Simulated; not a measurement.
# Single-point calculation, with input and output: C12H27O3P

The run: single-point calculation of C12H27O3P. Method and program: RKS PBE0-D4/def2-TZVP.

The geometry comes from this level: PBE-D4/def2-SVP. Figures and captions count atoms from 1; the log counts them from 0 in places.

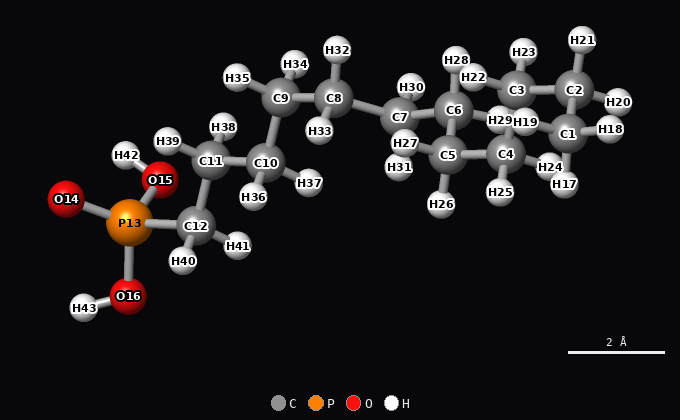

**Figure 1.** The structure as given in the input (ball-and-stick view, seen at a tilt; atoms are numbered from 1 in the order of the input).

Summary

| quantity | value |
| --- | --- |
| outcome | converged |
| total energy | −28301.1694 eV |
| mean-field energy | −28300.2588 eV |
| dispersion energy | −0.9106 eV |
| SCF solution under orbital rotations | stable |
| HOMO | −8.33 eV |
| LUMO | 0.57 eV |
| largest force (length of the vector) | 2.186 eV/Å |
| dipole moment | 1.45 D |
| hardware | 2 CPU threads and a GPU, shared host |
| wall time | 5.5 s (CPU time 7.1 s) |
| peak memory | 1.1 GiB |

Input
```yaml
crystal:
  periodic: [false, false, false]
  atoms:
    - {symbol: C, position_ang: [-6.957608, 0.385001, -0.530623]}
    - {symbol: C, position_ang: [-6.197948, -0.940858, -0.435914]}
    - {symbol: C, position_ang: [-4.720502, -0.808699, -0.036473]}
    - {symbol: C, position_ang: [-3.843937, -0.082785, -1.064775]}
    - {symbol: C, position_ang: [-2.369839, 0.061353, -0.660735]}
    - {symbol: C, position_ang: [-1.604751, -1.263592, -0.545621]}
    - {symbol: C, position_ang: [-0.097167, -1.110654, -0.301947]}
    - {symbol: C, position_ang: [0.269096, -0.463086, 1.039908]}
    - {symbol: C, position_ang: [1.771113, -0.454221, 1.353815]}
    - {symbol: C, position_ang: [2.620114, 0.396056, 0.402696]}
    - {symbol: C, position_ang: [4.102861, 0.421573, 0.782135]}
    - {symbol: C, position_ang: [4.955170, 1.264254, -0.172480]}
    - {symbol: P, position_ang: [6.695833, 1.334602, 0.321702]}
    - {symbol: O, position_ang: [7.054356, 1.865955, 1.681522]}
    - {symbol: O, position_ang: [7.161224, -0.227333, 0.075662]}
    - {symbol: O, position_ang: [7.364668, 2.185039, -0.919947]}
    - {symbol: H, position_ang: [-6.541409, 1.050410, -1.314586]}
    - {symbol: H, position_ang: [-8.027045, 0.222616, -0.774735]}
    - {symbol: H, position_ang: [-6.916053, 0.940879, 0.430098]}
    - {symbol: H, position_ang: [-6.263343, -1.477185, -1.409493]}
    - {symbol: H, position_ang: [-6.707703, -1.598500, 0.301225]}
    - {symbol: H, position_ang: [-4.649830, -0.277929, 0.941291]}
    - {symbol: H, position_ang: [-4.310983, -1.825808, 0.144351]}
    - {symbol: H, position_ang: [-3.907208, -0.619931, -2.039364]}
    - {symbol: H, position_ang: [-4.258914, 0.930726, -1.253188]}
    - {symbol: H, position_ang: [-1.852941, 0.704489, -1.407862]}
    - {symbol: H, position_ang: [-2.313013, 0.615963, 0.302423]}
    - {symbol: H, position_ang: [-2.040037, -1.882946, 0.270054]}
    - {symbol: H, position_ang: [-1.761000, -1.845630, -1.481320]}
    - {symbol: H, position_ang: [0.380430, -2.114695, -0.353122]}
    - {symbol: H, position_ang: [0.344914, -0.524164, -1.138285]}
    - {symbol: H, position_ang: [-0.264260, -1.004433, 1.852838]}
    - {symbol: H, position_ang: [-0.113568, 0.581243, 1.073662]}
    - {symbol: H, position_ang: [2.155274, -1.499896, 1.347618]}
    - {symbol: H, position_ang: [1.923030, -0.085449, 2.392199]}
    - {symbol: H, position_ang: [2.223878, 1.437095, 0.385623]}
    - {symbol: H, position_ang: [2.519985, 0.019068, -0.639041]}
    - {symbol: H, position_ang: [4.504074, -0.614610, 0.801899]}
    - {symbol: H, position_ang: [4.223911, 0.815800, 1.814598]}
    - {symbol: H, position_ang: [4.603982, 2.317217, -0.209129]}
    - {symbol: H, position_ang: [4.917364, 0.875832, -1.212504]}
    - {symbol: H, position_ang: [7.851147, -0.445941, 0.733384]}
    - {symbol: H, position_ang: [8.076635, 2.743173, -0.547562]}
basis:
  gaussian: {orbitals: def2-TZVP, fitting: {mean_field: def2-universal-jkfit}, initial_orbitals: start.molden}
hamiltonian: {xc: pbe0, dispersion: d4}
scf: {omitted_lower_state_checks: [starts]}
output: {forces: true, orbitals: {seedname: orbitals}}
```

Launch command:
```bash
dft run in.yaml --threads 2 --pin off --events-out ev --progress --plain --max-ram 32768MiB --backend cuda --devices 0, --max-vram 18GiB
```

Output
```
Functional definition: PBE0
  name "PBE0"
  cite "Adamo & Barone, J. Chem. Phys. 110, 6158 (1999) doi:10.1063/1.478522"
  cite "Perdew, Burke & Ernzerhof, Phys. Rev. Lett. 77, 3865 (1996) doi:10.1103/PhysRevLett.77.3865"
  parent pbe
  parameter a = 0.25
  parameter kappa = 0.804
  parameter beta = 0.06672455060314922
  exchange = (1 - a)*pbe_x(kappa = kappa, mu = beta*pi^2/3) + a*exact_x
  correlation = pbe_c(beta = beta)
these checks for a lower state are left out or cut short: starts
1745 factors; integrals over basis functions are off by at most 8.8e-1 eV
mean field evaluation 1: about -28289.4654 eV, gradient 2.4e2 eV
mean field evaluation 2: about -28299.9937 eV, gradient 1.0e1 eV
mean field evaluation 4: about -28300.2583 eV, gradient 3.2e-1 eV
mean field evaluation 8: about -28300.2587 eV, gradient 6.7e-6 eV
mean field -28300.25870285 eV, -1040.0153247253 hartree, gradient 6.7e-6 eV, S^2 0.000000; 0 other end points of the search recorded, 0 dependent functions left out
the calculation of the forces begins
reference -28300.25876913 eV, -1040.0153271612 hartree; 69, 69 occupied and 595, 595 virtual orbitals, 1745 factors
Total energy: -28301.16936412 eV, -1040.0487909098 hartree
Atom 0 at    -6.957608     0.385001    -0.530623 Å, force    -0.088939     0.271294    -0.013545 eV/Å
Atom 1 at    -6.197948    -0.940858    -0.435914 Å, force    -0.100569    -0.282950    -0.083672 eV/Å
Atom 2 at    -4.720502    -0.808699    -0.036473 Å, force     0.138785    -0.080768     0.278739 eV/Å
Atom 3 at    -3.843937    -0.082785    -1.064775 Å, force    -0.137273     0.076658    -0.280153 eV/Å
Atom 4 at    -2.369839     0.061353    -0.660735 Å, force     0.157066     0.267669     0.100518 eV/Å
Atom 5 at    -1.604751    -1.263592    -0.545621 Å, force    -0.179508    -0.276420     0.018291 eV/Å
Atom 6 at    -0.097167    -1.110654    -0.301947 Å, force     0.238252    -0.041466    -0.215461 eV/Å
Atom 7 at     0.269096    -0.463086     1.039908 Å, force    -0.235634     0.150302     0.159350 eV/Å
Atom 8 at     1.771113    -0.454221     1.353815 Å, force     0.176013    -0.175992     0.209048 eV/Å
Atom 9 at     2.620114     0.396056     0.402696 Å, force    -0.125174     0.180522    -0.311685 eV/Å
Atom 10 at     4.102861     0.421573     0.782135 Å, force     0.160212    -0.194122     0.345152 eV/Å
Atom 11 at     4.955170     1.264254    -0.172480 Å, force     0.057649     0.246842    -0.167985 eV/Å
Atom 12 at     6.695833     1.334602     0.321702 Å, force     0.671752     0.035790     0.384190 eV/Å
Atom 13 at     7.054356     1.865955     1.681522 Å, force    -0.447965    -0.778048    -1.993525 eV/Å
Atom 14 at     7.161224    -0.227333     0.075662 Å, force     0.194918     1.270722     0.713454 eV/Å
Atom 15 at     7.364668     2.185039    -0.919947 Å, force    -0.005646    -0.371826     1.422106 eV/Å
Atom 16 at    -6.541409     1.050410    -1.314586 Å, force    -0.186413    -0.344380     0.375569 eV/Å
Atom 17 at    -8.027045     0.222616    -0.774735 Å, force     0.519507     0.045101     0.120246 eV/Å
Atom 18 at    -6.916053     0.940879     0.430098 Å, force    -0.006487    -0.284393    -0.447134 eV/Å
Atom 19 at    -6.263343    -1.477185    -1.409493 Å, force     0.040947     0.276298     0.448905 eV/Å
Atom 20 at    -6.707703    -1.598500     0.301225 Å, force     0.246715     0.331074    -0.330545 eV/Å
Atom 21 at    -4.649830    -0.277929     0.941291 Å, force    -0.045191    -0.224240    -0.465723 eV/Å
Atom 22 at    -4.310983    -1.825808     0.144351 Å, force    -0.205099     0.476462    -0.110895 eV/Å
Atom 23 at    -3.907208    -0.619931    -2.039364 Å, force     0.041116     0.228108     0.462176 eV/Å
Atom 24 at    -4.258914     0.930726    -1.253188 Å, force     0.205999    -0.473558     0.112921 eV/Å
Atom 25 at    -1.852941     0.704489    -1.407862 Å, force    -0.247382    -0.311863     0.326296 eV/Å
Atom 26 at    -2.313013     0.615963     0.302423 Å, force    -0.038723    -0.282052    -0.443405 eV/Å
Atom 27 at    -2.040037    -1.882946     0.270054 Å, force     0.214144     0.312097    -0.369713 eV/Å
Atom 28 at    -1.761000    -1.845630    -1.481320 Å, force     0.087452     0.283953     0.420546 eV/Å
Atom 29 at     0.380430    -2.114695    -0.353122 Å, force    -0.237785     0.454667     0.039589 eV/Å
Atom 30 at     0.344914    -0.524164    -1.138285 Å, force    -0.224325    -0.256512     0.402917 eV/Å
Atom 31 at    -0.264260    -1.004433     1.852838 Å, force     0.262837     0.231552    -0.379828 eV/Å
Atom 32 at    -0.113568     0.581243     1.073662 Å, force     0.195401    -0.489243    -0.035997 eV/Å
Atom 33 at     2.155274    -1.499896     1.347618 Å, force    -0.189928     0.483643    -0.021815 eV/Å
Atom 34 at     1.923030    -0.085449     2.392199 Å, force    -0.087164    -0.152210    -0.489333 eV/Å
Atom 35 at     2.223878     1.437095     0.385623 Å, force     0.187782    -0.481036     0.035135 eV/Å
Atom 36 at     2.519985     0.019068    -0.639041 Å, force     0.051765     0.152505     0.499583 eV/Å
Atom 37 at     4.504074    -0.614610     0.801899 Å, force    -0.228284     0.477916    -0.024802 eV/Å
Atom 38 at     4.223911     0.815800     1.814598 Å, force    -0.093167    -0.179513    -0.492315 eV/Å
Atom 39 at     4.603982     2.317217    -0.209129 Å, force     0.156527    -0.488515     0.037692 eV/Å
Atom 40 at     4.917364     0.875832    -1.212504 Å, force     0.053262     0.158405     0.499229 eV/Å
Atom 41 at     7.851147    -0.445941     0.733384 Å, force    -0.468222     0.107105    -0.445635 eV/Å
Atom 42 at     8.076635     2.743173    -0.547562 Å, force    -0.479223    -0.349578    -0.288487 eV/Å
Dipole moment:    -0.130262    -0.149993    -0.228298 e Å
Checks for a lower state left out: starts
```

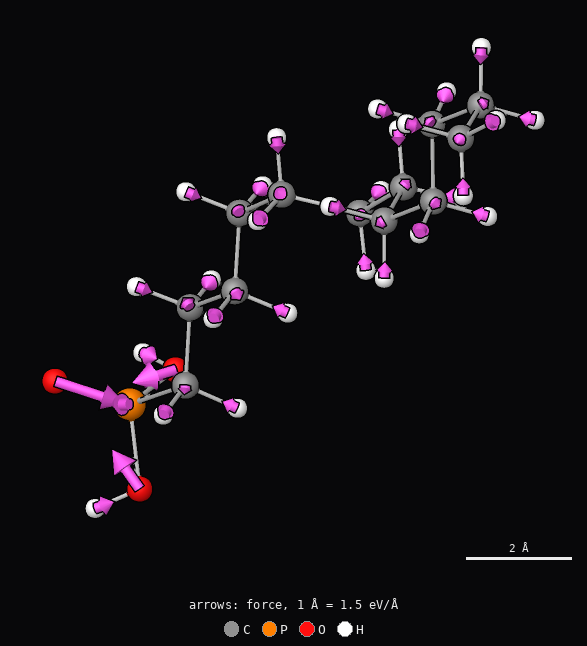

**Figure 2.** Forces on the atoms as pink arrows (ball-and-stick view, seen at a tilt). The largest act on O14 (2.19 eV/Å); O15, O16 (1.47 eV/Å); P13 (0.77 eV/Å); H43 (0.66 eV/Å). Atoms are counted from 1 in the order of the input and aren't labelled in the picture. The geometry is not a stationary point of this energy.

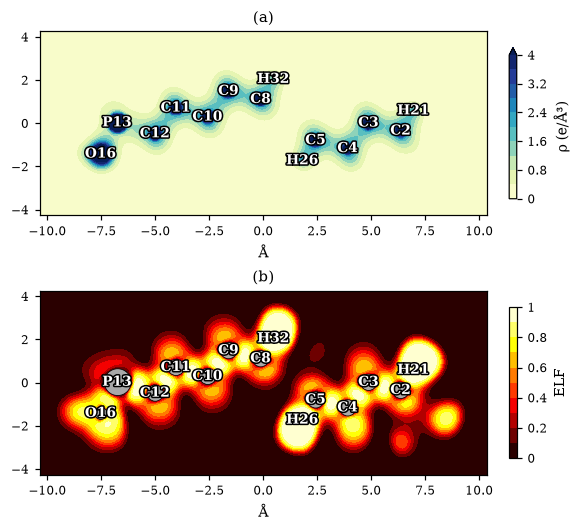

**Figure 3.** (a) electron density; (b) electron localisation function on the plane of atoms C9, C10 and C11. Grey discs, where drawn, cover atomic cores. C–H (1.11 Å): ρ is about 1.9 e/Å³ halfway; the ELF climbs to about 1 towards the hydrogen, as it does in any bond to H; a covalent bond by its length.

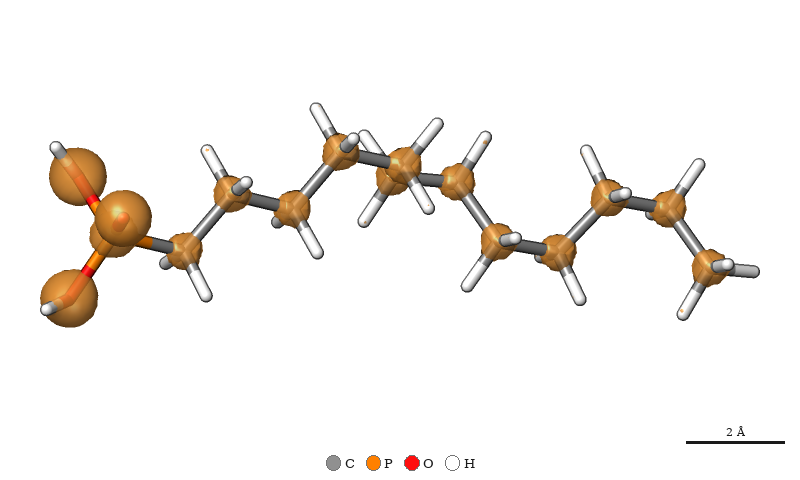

**Figure 4.** Isosurface of the electron density at 2 e/Å³ (orange), seen at a tilt. At this value the surface falls into 41 separate pieces. It is pinched off along the P–O (1.50 Å), C–C (1.53 Å) and C–P (1.81 Å) contacts. On the grid the lowest density along these lines, outside the cores, is 1.7 e/Å³ (P–O, 1.50 Å), 1.6 e/Å³ (C–C, 1.53 Å), 1.2 e/Å³ (C–P, 1.81 Å) and 2.3 e/Å³ (O–H, 0.98 Å).

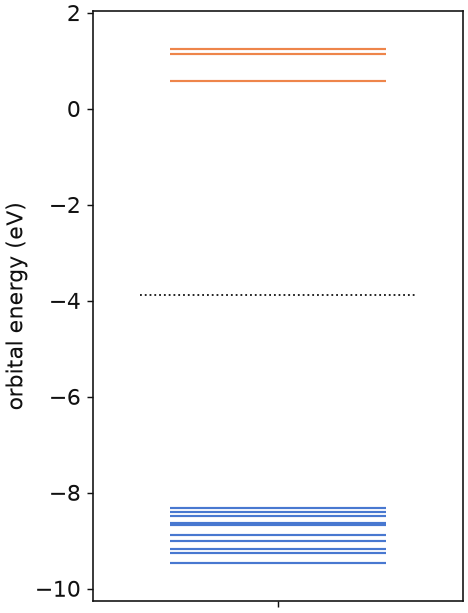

**Figure 5.** Orbital energies near the frontier; the dotted line parts filled from empty levels, and levels within 0.02 eV of each other stand side by side. Highest filled −8.33 eV, lowest empty 0.57 eV, 8.90 eV apart.

Hardware: one NVIDIA H100 GPU, with 2 threads of AMD EPYC 7R13. The machine and GPU were shared, and the program was a development build.
